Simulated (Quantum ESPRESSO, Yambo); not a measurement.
Two runs on RbBr (Fm-3m).

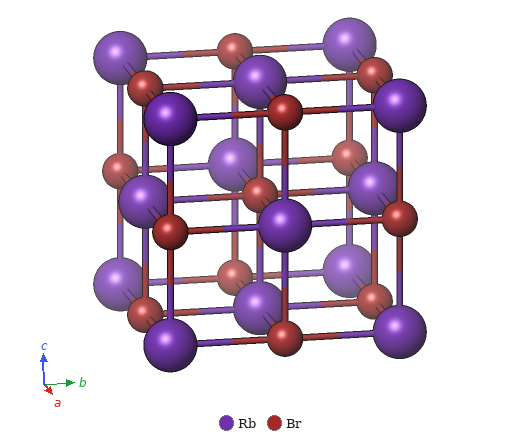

The structure (rubidium purple, bromine red). Some periodic images of atoms are drawn too.

The database entry behind the starting cell differs from later determinations by our own check (about 0.5 % short), so it need not match the best structure at ambient conditions.

```xyz
2
Lattice="0.0000 3.4270 3.4270 3.4270 0.0000 3.4270 3.4270 3.4270 0.0000" Properties=species:S:1:pos:R:3 pbc="T T T"
Rb    0.0000    0.0000    0.0000
Br    3.4270    3.4270    3.4270
```

The cell and positions come from the Crystallography Open Database and are kept as given unless a step says otherwise.

The first (Yambo, G0W0 on PBE, norm-conserving files, 4×4×4 mesh, 149 bands, screening to 156.5 eV, Godby-Needs plasmon pole) moved the gap on the mesh from 4.36 eV to 7.53 eV.

What gap does the second give (Yambo, one-shot Hartree-Fock on PBE, norm-conserving files, 4×4×4 mesh, 149 bands, static)?

12.85 eV, that is +5.32 eV from the first. Without screening, exchange opens the gap far too much.

The many-body steps are scalar-relativistic: spin-orbit coupling is not in them.

Measured cost of this study's runs, whether or not they are used above (RbBr, 2 atoms, cutoff 76 Ry), all on 4 MPI ranks of Arm Neoverse N1, shared host:

| program | run | level | k-mesh | bands | wall time |
| --- | --- | --- | --- | --- | --- |
| Quantum ESPRESSO's pw.x | SCF | PBE | 6×6×6 | – | 24 s |
| Quantum ESPRESSO's pw.x | states at fixed density | PBE | 4×4×4 | 348 | 1.7 min |

Each time is that of one step. Some steps read the files of earlier runs, which need not all be listed here.

[Paths, hosts, dates, memory and timing lines, banners, echoed tables and standing remarks are left out of the program output.]

[Logs are printed without paths, hosts, clocks, repeated set-up lines and the standing remarks that a program may print on its own settings, such as how far it seeks lower states.]

[Runs of the session that timed out or met a known fault of the program may be left out.]

[Hosts, paths, dates, database ids (printed as entryN), source tags and the programs' standing remarks are cut or masked in the printed files.]

[This study's Quantum ESPRESSO runs used version 7.5.]
